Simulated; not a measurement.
## Geometry relaxation of Mg₂CdO₃ (part 1 of 2)

The run: geometry relaxation of Mg₂CdO₃ (6 atoms in the cell). Method and program: DFT PBE, scalar-relativistic, plane waves, PAW, no spin polarisation.

The structure was made by a generator, so it may or may not be a known phase.

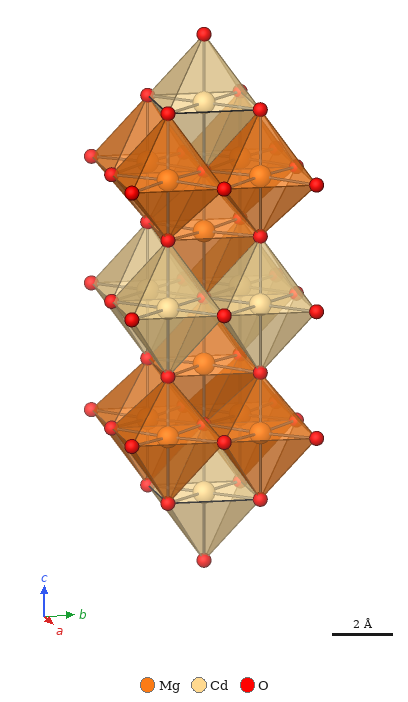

Figure 1. The input geometry (polyhedral view of the cell 2 times as large as that of the calculation, set on its symmetry axes, seen slightly off an axis; polyhedra are completed across the faces of the cell).

Input:
```yaml
crystal:
  lattice:
    - [-1.587958346, 1.587958346, 6.6787610171]
    - [1.587958346, -1.587958346, 6.6787610171]
    - [1.587958346, 1.587958346, -6.6787610171]
  atoms:
    - { symbol: Mg, position: [0.8297654571, 0.8297654571, 0.0] }
    - { symbol: Mg, position: [0.1702345429, 0.1702345429, 0.0] }
    - { symbol: Cd, position: [0.5, 0.5, 0.0] }
    - { symbol: O, position: [0.0, 0.0, 0.0] }
    - { symbol: O, position: [0.6749179639, 0.6749179639, 0.0] }
    - { symbol: O, position: [0.3250820361, 0.3250820361, 0.0] }
basis:
  ecutwfc: 420
kpoints:
  mp_grid: { grid: [12, 12, 12] }
hamiltonian:
  xc: pbe
scf:
  occupations: { method: fixed }
output:
  forces: true
  stress: true
  eigenvalues: true
relax:
  adjacent_minimum: "off"
  f_tol: 0.001
  max_steps: 60
  cell: { stress_tol: 0.01 }
```

Launch command:
```bash
dft run input.yaml --threads 1 --pin off --max-ram 2560MiB --backend cpu --events-out ev --progress --plain --runs-dir out
```

What the program printed:
```
basis.fft_grid_basis auto: the FFT boxes are laid along the combinations [[1, 0, 1], [0, 1, 1], [0, 0, 1]] of the cell's own vectors, 3.176, 3.176 and 7.046 Å long. The dense box has 24×24×48 points. Along the cell's own vectors, as sized, it would have 48×48×48, 4.00 times as many. Of the 16 symmetry operations that the crystal satisfies within crystal.symmetry.tolerance (time reversal apart; of a slab, those that keep its plane) the dense box along the cell's own vectors carries 16, and the one as laid loses 12 of those. basis.fft_grid_basis: typed keeps the cell's own vectors: state it where this run's energies or levels are differenced outside the engine with another run's, or held beside a run that keeps those vectors.
Engine: dft, aarch64-unknown-linux-gnu
Pseudopotentials: kind: paw
Pseudopotential: Mg, paw, valence charge 10, recommended cutoff 420 eV (normal), Mg.paw
Pseudopotential: Cd, paw, valence charge 20, recommended cutoff 420 eV (normal), Cd.paw
Pseudopotential: O, paw, valence charge 6, recommended cutoff 420 eV (normal), O.paw
Functional definition: PBE
  parameter kappa = 0.804
  parameter beta = 0.06672455060314922
  exchange = pbe_x(kappa = kappa, mu = beta*pi^2/3)
  correlation = pbe_c(beta = beta)
Crystal: 6 atoms, lattice volume = 67.365 Å³
Basis set: ecut = 420 eV, 1331 PW (Γ), FFT grids on a1+a3, a2+a3, a3, exchange–correlation on 48×48×96 points (8 copies of the dense FFT grid, shifted against one another)
Bands: 35, of which v1, the nominal top of the filled ones, is band 29 counted from 1 (28 counted from 0)
Symmetry: 16 space group operations
Space group: I4/mmm (ITA 139), of the structure as read, at distance tolerance 4.1e-5 Å
k-points: 163 of 1728
Non-local potential: Mg, projectors of the file, l = 0: 3, l = 1: 2, l = 2: 1
Non-local potential: Cd, projectors of the file, l = 0: 3, l = 1: 2, l = 2: 2, l = 3: 1
Non-local potential: O, projectors of the file, l = 0: 2, l = 1: 2, l = 2: 1
PAW form: soft (Blöchl's): semilocal exchange-correlation on the pseudo side does not see the compensation charge
PAW one-centre angular grid: Mg, 110 points (default); XC on 64 Gauss nodes
PAW one-centre angular grid: Cd, 590 points (default); XC on 64 Gauss nodes
PAW one-centre angular grid: O, 110 points (default); XC on 64 Gauss nodes
Initial density: superposition of atomic densities (neutral atoms: chi_scale 0, normalization atom), corrected by the library's trained network
Initial wavefunctions: pseudopotential atomic-orbital guess
Functional: x = pbe(κ = 0.804, μ = 0.2195149727645171), c = pbe(β = 0.06672455060314922)
SCF iter   1: F=—  HF=-13809.072941 eV  |F-HF|=—  |Δ(HF+E_count)|=         —  Δρ=1.46e-3  dr2=3.15e-3  ethr=1.77e-3  ⟨swp⟩=5.0  Hψ=18298  notcnv=0  defer=644
preconditioner: auto → Resta (q_TF=auto, 2.661 Å⁻¹)  ε∞=4.5  [insulator: Δε(μ)=1.172 eV  Ē_g=14.150 eV  n_scr=20 (ndim 8)  ℏωp=26.4 eV  f_vac=0.000  ε∞_Penn≈4.5]
SCF iter   2: F=—  HF=-13809.073844 eV  |F-HF|=—  |Δ(HF+E_count)|=   9.03e-4  Δρ=6.11e-4  dr2=7.54e-4  ethr=5.43e-6  ⟨swp⟩=2.0  Hψ=10116  notcnv=0  defer=652
SCF iter   3: F=—  HF=-13809.073748 eV  |F-HF|=—  |Δ(HF+E_count)|=   9.63e-5  Δρ=4.37e-4  dr2=2.06e-4  ethr=1.30e-6  ⟨swp⟩=2.0  Hψ=8007  notcnv=0  defer=652
SCF iter   4: F=—  HF=-13809.073704 eV  |F-HF|=—  |Δ(HF+E_count)|=   4.40e-5  Δρ=9.77e-5  dr2=8.79e-6  ethr=3.56e-7  ⟨swp⟩=2.0  Hψ=7882  notcnv=0  defer=579
SCF iter   5: F=—  HF=-13809.074042 eV  |F-HF|=—  |Δ(HF+E_count)|=   3.38e-4  Δρ=4.91e-5  dr2=1.45e-6  ethr=1.51e-8  ⟨swp⟩=2.0  Hψ=9969  notcnv=0  defer=314
SCF iter   6: F=—  HF=-13809.074042 eV  |F-HF|=—  |Δ(HF+E_count)|=   5.60e-8  Δρ=2.02e-5  dr2=2.33e-7  ethr=2.50e-9  ⟨swp⟩=2.0  Hψ=6985  notcnv=0  defer=314
SCF iter   7: F=-13809.074042 eV  HF=-13809.074042 eV  |F-HF|=1.19e-9  |Δ(HF+E_count)|=   1.53e-8  Δρ=6.21e-6  dr2=1.53e-8  ethr=1.72e-10  ⟨swp⟩=9.4  Hψ=25086  notcnv=0
SCF 1 converged in 7 iterations: F = -13809.074042 eV  dr2 = 1.53e-8
  greatest PAW one-centre occupation: 1.000 electrons in one spin orbital (limit 2), on the Cd atom at site 2 (counted from 0), in its partial waves of l = 1
relax step   1: F+E_penalty+E_count = -13809.07404233 eV  Δ(F+E_penalty+E_count) = +0.000e0 eV  max|allowed force component| = 2.725e-3 eV/Å  Δτ_max = 0.0000 Å  P = -0.007 GPa  Ω = 67.365 Å³  (7 SCF iters, dr2 threshold 1.00e-7 eV, accepted)
Crystal: 6 atoms, lattice volume = 67.361 Å³
Initial density: handed on by an earlier stage of this run
Initial wavefunctions: those handed on with the density
iter 1 solved again at ethr=3.30e-10 eV; its pass at ethr=3.10e-3 eV (dr2=1.91e-7 eV) is discarded
SCF iter   1: F=—  HF=-13809.073718 eV  |F-HF|=—  |Δ(HF+E_count)|=         —  Δρ=2.21e-5  dr2=1.96e-7  ethr=3.30e-10  ⟨swp⟩=2.3  Hψ=22510  notcnv=0  defer=17
preconditioner: auto → Resta (q_TF=auto, 2.661 Å⁻¹)  ε∞=4.5  [insulator: Δε(μ)=1.135 eV  Ē_g=14.132 eV  n_scr=20 (ndim 8)  ℏωp=26.4 eV  f_vac=0.000  ε∞_Penn≈4.5]
SCF iter   2: F=—  HF=-13809.074058 eV  |F-HF|=—  |Δ(HF+E_count)|=   3.39e-4  Δρ=1.33e-5  dr2=9.02e-8  ethr=3.30e-10  ⟨swp⟩=3.0  Hψ=10688  notcnv=0  defer=17
SCF iter   3: F=—  HF=-13809.074058 eV  |F-HF|=—  |Δ(HF+E_count)|=   1.16e-8  Δρ=6.27e-6  dr2=1.94e-8  ethr=1.56e-10  ⟨swp⟩=2.0  Hψ=6777  notcnv=0  defer=17
SCF iter   4: F=—  HF=-13809.074058 eV  |F-HF|=—  |Δ(HF+E_count)|=  4.91e-10  Δρ=3.20e-6  dr2=7.53e-9  ethr=3.35e-11  ⟨swp⟩=2.0  Hψ=8633  notcnv=0  defer=17
SCF iter   5: F=-13809.074058 eV  HF=-13809.074058 eV  |F-HF|=1.40e-10  |Δ(HF+E_count)|=   1.44e-9  Δρ=1.29e-6  dr2=5.95e-10  ethr=7.23e-12  ⟨swp⟩=6.2  Hψ=23057  notcnv=0
SCF 2 converged in 5 iterations: F = -13809.074058 eV  dr2 = 5.95e-10
relax step   2: F+E_penalty+E_count = -13809.07405776 eV  Δ(F+E_penalty+E_count) = -1.543e-5 eV  max|allowed force component| = 1.784e-3 eV/Å  Δτ_max = 0.0001 Å  P = -0.000 GPa  Ω = 67.361 Å³  energy of the carried Pulay correction = +1.324e-5 eV  (5 SCF iters, dr2 threshold 4.19e-9 eV, accepted)
Crystal: 6 atoms, lattice volume = 67.364 Å³
iter 1 solved again at ethr=3.09e-9 eV; its pass at ethr=3.10e-3 eV (dr2=1.79e-6 eV) is discarded
SCF iter   1: F=—  HF=-13809.073711 eV  |F-HF|=—  |Δ(HF+E_count)|=         —  Δρ=5.59e-5  dr2=1.76e-6  ethr=3.09e-9  ⟨swp⟩=2.4  Hψ=22507  notcnv=0  defer=289
preconditioner: auto → Resta (q_TF=auto, 2.661 Å⁻¹)  ε∞=4.5  [insulator: Δε(μ)=1.138 eV  Ē_g=14.132 eV  n_scr=20 (ndim 8)  ℏωp=26.4 eV  f_vac=0.000  ε∞_Penn≈4.5]
SCF iter   2: F=—  HF=-13809.074051 eV  |F-HF|=—  |Δ(HF+E_count)|=   3.41e-4  Δρ=3.01e-5  dr2=4.69e-7  ethr=3.03e-9  ⟨swp⟩=2.0  Hψ=9956  notcnv=0  defer=289
SCF iter   3: F=—  HF=-13809.074051 eV  |F-HF|=—  |Δ(HF+E_count)|=   8.23e-8  Δρ=1.28e-5  dr2=1.20e-7  ethr=8.08e-10  ⟨swp⟩=2.0  Hψ=8616  notcnv=0  defer=289
SCF iter   4: F=—  HF=-13809.074051 eV  |F-HF|=—  |Δ(HF+E_count)|=   2.40e-8  Δρ=3.63e-6  dr2=4.88e-9  ethr=2.07e-10  ⟨swp⟩=2.0  Hψ=8362  notcnv=0  defer=289
SCF iter   5: F=-13809.074051 eV  HF=-13809.074051 eV  |F-HF|=2.98e-10  |Δ(HF+E_count)|=   1.18e-9  Δρ=1.41e-6  dr2=1.21e-9  ethr=3.33e-12  ⟨swp⟩=7.0  Hψ=24712  notcnv=0
SCF 3 converged in 5 iterations: F = -13809.074051 eV  dr2 = 1.21e-9
relax step   3: F+E_penalty+E_count = -13809.07405110 eV  Δ(F+E_penalty+E_count) = +6.662e-6 eV  max|allowed force component| = 4.755e-4 eV/Å  Δτ_max = 0.0004 Å  P = -0.009 GPa  Ω = 67.364 Å³  energy of the carried Pulay correction = +3.805e-6 eV  (5 SCF iters, dr2 threshold 1.93e-9 eV, accepted)
Initial wavefunctions: pseudopotential atomic-orbital guess (no wavefunctions were taken with the density)
iter 1 solved again at ethr=3.10e-8 eV; its pass at ethr=3.10e-3 eV (dr2=1.80e-5 eV) is discarded
SCF iter   1: F=—  HF=-13809.073679 eV  |F-HF|=—  |Δ(HF+E_count)|=         —  Δρ=1.39e-5  dr2=6.47e-8  ethr=3.10e-8  ⟨swp⟩=4.0  Hψ=34089  notcnv=0  defer=652
preconditioner: auto → Resta (q_TF=auto, 2.661 Å⁻¹)  ε∞=4.5  [insulator: Δε(μ)=1.138 eV  Ē_g=14.135 eV  n_scr=20 (ndim 8)  ℏωp=26.4 eV  f_vac=0.000  ε∞_Penn≈4.5]
SCF iter   2: F=—  HF=-13809.074031 eV  |F-HF|=—  |Δ(HF+E_count)|=   3.51e-4  Δρ=9.75e-6  dr2=4.64e-8  ethr=1.12e-10  ⟨swp⟩=3.0  Hψ=13319  notcnv=0  defer=599
SCF iter   3: F=—  HF=-13809.074031 eV  |F-HF|=—  |Δ(HF+E_count)|=   5.62e-9  Δρ=4.75e-6  dr2=9.68e-9  ethr=8.01e-11  ⟨swp⟩=2.0  Hψ=6067  notcnv=0  defer=599
SCF iter   4: F=—  HF=-13809.074031 eV  |F-HF|=—  |Δ(HF+E_count)|=  7.19e-10  Δρ=2.09e-6  dr2=1.64e-9  ethr=1.67e-11  ⟨swp⟩=2.0  Hψ=6732  notcnv=0  defer=599
SCF iter   5: F=—  HF=-13809.074031 eV  |F-HF|=—  |Δ(HF+E_count)|=  9.20e-10  Δρ=9.63e-7  dr2=3.79e-10  ethr=2.83e-12  ⟨swp⟩=2.3  Hψ=7054  notcnv=0  defer=600
SCF iter   6: F=—  HF=-13809.074031 eV  |F-HF|=—  |Δ(HF+E_count)|=  1.00e-10  Δρ=5.00e-7  dr2=1.15e-10  ethr=1.00e-12  ⟨swp⟩=2.0  Hψ=6426  notcnv=0  defer=600
SCF iter   7: F=—  HF=-13809.074031 eV  |F-HF|=—  |Δ(HF+E_count)|=  4.55e-11  Δρ=2.32e-7  dr2=2.40e-11  ethr=1.00e-12  ⟨swp⟩=1.0  Hψ=5412  notcnv=0  defer=600
SCF iter   8: F=—  HF=-13809.074031 eV  |F-HF|=—  |Δ(HF+E_count)|=  9.09e-12  Δρ=9.59e-8  dr2=3.74e-12  ethr=1.00e-12  ⟨swp⟩=1.0  Hψ=5412  notcnv=0  defer=600
SCF iter   9: F=-13809.074031 eV  HF=-13809.074031 eV  |F-HF|=5.46e-12  |Δ(HF+E_count)|=    0.00e0  Δρ=4.67e-8  dr2=8.04e-13  ethr=1.00e-12  ⟨swp⟩=9.6  Hψ=26490  notcnv=0
SCF 4 converged in 9 iterations: F = -13809.074031 eV  dr2 = 8.04e-13
relax step   4: F+E_penalty+E_count = -13809.07403064 eV  Δ(F+E_penalty+E_count) = +2.046e-5 eV  max|allowed force component| = 4.822e-4 eV/Å  Δτ_max = 0.0000 Å  P = -0.009 GPa  Ω = 67.364 Å³  stress off target by 1.36e-2 GPa  SCF on the basis re-selected at this cell (its energy is not comparable with the rows above)  (9 SCF iters)
basis re-selected at this cell: Δ(F+E_penalty+E_count) = +2.046e-5 eV, ΔP = -0.000 GPa vs the last step (what re-selecting the basis moved, of the pressure what is left beyond the Pulay correction that the steps carried, after the strain that the cell walked since its last selection, with what the two solves' SCF thresholds leave and, on support functions, any second-order correction that the steps lacked; it is no measure of the basis error at this ecutwfc). This SCF's stress stands 1.36e-2 GPa from its target on what of the cell is left free (relax.cell.stress_tol is 1.00e-2 GPa) and its largest allowed force component is 4.82e-4 eV/Å (relax.f_tol is 1.00e-3 eV/Å): not within both, so this SCF does not close the relaxation
Crystal: 6 atoms, lattice volume = 67.356 Å³
iter 1 solved again at ethr=2.94e-10 eV; its pass at ethr=3.10e-3 eV (dr2=1.70e-7 eV) is discarded
SCF iter   1: F=—  HF=-13809.073717 eV  |F-HF|=—  |Δ(HF+E_count)|=         —  Δρ=1.63e-5  dr2=1.80e-7  ethr=2.94e-10  ⟨swp⟩=2.0  Hψ=22519  notcnv=0
preconditioner: auto → Resta (q_TF=auto, 2.661 Å⁻¹)  ε∞=4.5  [insulator: Δε(μ)=1.138 eV  Ē_g=14.133 eV  n_scr=20 (ndim 8)  ℏωp=26.4 eV  f_vac=0.000  ε∞_Penn≈4.5]
SCF iter   2: F=—  HF=-13809.074058 eV  |F-HF|=—  |Δ(HF+E_count)|=   3.41e-4  Δρ=1.10e-5  dr2=6.13e-8  ethr=2.94e-10  ⟨swp⟩=3.1  Hψ=11029  notcnv=0
SCF iter   3: F=—  HF=-13809.074058 eV  |F-HF|=—  |Δ(HF+E_count)|=   6.44e-9  Δρ=4.58e-6  dr2=9.14e-9  ethr=1.06e-10  ⟨swp⟩=2.0  Hψ=8158  notcnv=0
SCF iter   4: F=—  HF=-13809.074058 eV  |F-HF|=—  |Δ(HF+E_count)|=   1.67e-9  Δρ=1.74e-6  dr2=1.64e-9  ethr=1.58e-11  ⟨swp⟩=2.4  Hψ=7733  notcnv=0
SCF iter   5: F=-13809.074058 eV  HF=-13809.074058 eV  |F-HF|=6.55e-11  |Δ(HF+E_count)|=  2.00e-10  Δρ=6.78e-7  dr2=2.98e-10  ethr=1.00e-12  ⟨swp⟩=6.0  Hψ=23304  notcnv=0
SCF 5 converged in 5 iterations: F = -13809.074058 eV  dr2 = 2.98e-10
relax step   5: F+E_penalty+E_count = -13809.07405793 eV  Δ(F+E_penalty+E_count) = -2.728e-5 eV  max|allowed force component| = 5.427e-4 eV/Å  Δτ_max = 0.0000 Å  P = +0.008 GPa  Ω = 67.356 Å³  energy of the carried Pulay correction = +2.726e-5 eV  (5 SCF iters, dr2 threshold 4.66e-10 eV, accepted)
Crystal: 6 atoms, lattice volume = 67.360 Å³
iter 1 solved again at ethr=1.68e-10 eV; its pass at ethr=3.10e-3 eV (dr2=9.74e-8 eV) is discarded
SCF iter   1: F=—  HF=-13809.073704 eV  |F-HF|=—  |Δ(HF+E_count)|=         —  Δρ=1.56e-5  dr2=8.92e-8  ethr=1.68e-10  ⟨swp⟩=2.3  Hψ=22393  notcnv=0
SCF iter   2: F=—  HF=-13809.074045 eV  |F-HF|=—  |Δ(HF+E_count)|=   3.41e-4  Δρ=9.81e-6  dr2=5.30e-8  ethr=1.54e-10  ⟨swp⟩=3.0  Hψ=13190  notcnv=0
SCF iter   3: F=—  HF=-13809.074045 eV  |F-HF|=—  |Δ(HF+E_count)|=   5.70e-9  Δρ=4.84e-6  dr2=1.41e-8  ethr=9.14e-11  ⟨swp⟩=2.0  Hψ=6106  notcnv=0
SCF iter   4: F=—  HF=-13809.074045 eV  |F-HF|=—  |Δ(HF+E_count)|=   1.71e-9  Δρ=1.21e-6  dr2=1.07e-9  ethr=2.43e-11  ⟨swp⟩=2.0  Hψ=9143  notcnv=0
SCF iter   5: F=—  HF=-13809.074045 eV  |F-HF|=—  |Δ(HF+E_count)|=  2.58e-10  Δρ=1.21e-6  dr2=6.59e-10  ethr=1.00e-12  ⟨swp⟩=5.6  Hψ=23594  notcnv=0
SCF iter   6: F=-13809.074045 eV  HF=-13809.074045 eV  |F-HF|=5.46e-12  |Δ(HF+E_count)|=  1.07e-10  Δρ=4.64e-7  dr2=8.11e-11  ethr=1.00e-12  ⟨swp⟩=3.0  Hψ=18838  notcnv=0
SCF 6 converged in 6 iterations: F = -13809.074045 eV  dr2 = 8.11e-11
relax step   6: F+E_penalty+E_count = -13809.07404526 eV  Δ(F+E_penalty+E_count) = +1.267e-5 eV  max|allowed force component| = 1.056e-4 eV/Å  Δτ_max = 0.0000 Å  P = +0.000 GPa  Ω = 67.360 Å³  energy of the carried Pulay correction = +1.445e-5 eV  (6 SCF iters, dr2 threshold 3.39e-10 eV, accepted)
iter 1 solved again at ethr=3.04e-8 eV; its pass at ethr=3.10e-3 eV (dr2=1.76e-5 eV) is discarded
SCF iter   1: F=—  HF=-13809.073678 eV  |F-HF|=—  |Δ(HF+E_count)|=         —  Δρ=1.39e-5  dr2=7.06e-8  ethr=3.04e-8  ⟨swp⟩=4.0  Hψ=34131  notcnv=0  defer=652
SCF iter   2: F=—  HF=-13809.074025 eV  |F-HF|=—  |Δ(HF+E_count)|=   3.47e-4  Δρ=9.97e-6  dr2=4.81e-8  ethr=1.22e-10  ⟨swp⟩=3.0  Hψ=13303  notcnv=0  defer=600
SCF iter   3: F=—  HF=-13809.074025 eV  |F-HF|=—  |Δ(HF+E_count)|=   5.56e-9  Δρ=4.73e-6  dr2=9.57e-9  ethr=8.30e-11  ⟨swp⟩=2.0  Hψ=6138  notcnv=0  defer=600
SCF iter   4: F=—  HF=-13809.074025 eV  |F-HF|=—  |Δ(HF+E_count)|=  6.04e-10  Δρ=2.60e-6  dr2=2.55e-9  ethr=1.65e-11  ⟨swp⟩=2.1  Hψ=6491  notcnv=0  defer=600
SCF iter   5: F=—  HF=-13809.074025 eV  |F-HF|=—  |Δ(HF+E_count)|=  6.95e-10  Δρ=1.92e-6  dr2=1.39e-9  ethr=4.39e-12  ⟨swp⟩=1.0  Hψ=5412  notcnv=0  defer=600
SCF iter   6: F=—  HF=-13809.074025 eV  |F-HF|=—  |Δ(HF+E_count)|=  4.07e-10  Δρ=1.41e-6  dr2=7.71e-10  ethr=2.40e-12  ⟨swp⟩=1.0  Hψ=5412  notcnv=0  defer=600
SCF iter   7: F=—  HF=-13809.074025 eV  |F-HF|=—  |Δ(HF+E_count)|=  2.51e-10  Δρ=9.90e-7  dr2=3.81e-10  ethr=1.33e-12  ⟨swp⟩=1.0  Hψ=5412  notcnv=0  defer=600
SCF iter   8: F=—  HF=-13809.074025 eV  |F-HF|=—  |Δ(HF+E_count)|=  1.86e-10  Δρ=4.94e-7  dr2=9.71e-11  ethr=1.00e-12  ⟨swp⟩=1.3  Hψ=5458  notcnv=0  defer=600
SCF iter   9: F=—  HF=-13809.074025 eV  |F-HF|=—  |Δ(HF+E_count)|=  5.46e-11  Δρ=1.61e-7  dr2=1.10e-11  ethr=1.00e-12  ⟨swp⟩=1.0  Hψ=5412  notcnv=0  defer=600
SCF iter  10: F=-13809.074025 eV  HF=-13809.074025 eV  |F-HF|=1.82e-12  |Δ(HF+E_count)|=  7.28e-12  Δρ=1.12e-8  dr2=5.28e-14  ethr=1.00e-12  ⟨swp⟩=9.4  Hψ=30304  notcnv=0
SCF 7 converged in 10 iterations: F = -13809.074025 eV  dr2 = 5.28e-14
relax step   7: F+E_penalty+E_count = -13809.07402486 eV  Δ(F+E_penalty+E_count) = +2.040e-5 eV  max|allowed force component| = 1.032e-4 eV/Å  Δτ_max = 0.0000 Å  P = -0.000 GPa  Ω = 67.360 Å³  stress off target by 3.71e-4 GPa  SCF on the basis re-selected at this cell (its energy is not comparable with the rows above)  (10 SCF iters)
```

Timing: the PBE cell relaxation behind this (6 atoms in its input) took 4.5 min (wall time) on one thread of Arm Neoverse N1, with a peak memory of 0.54 GiB. The host was shared, so the time is rough. The program was a development build.
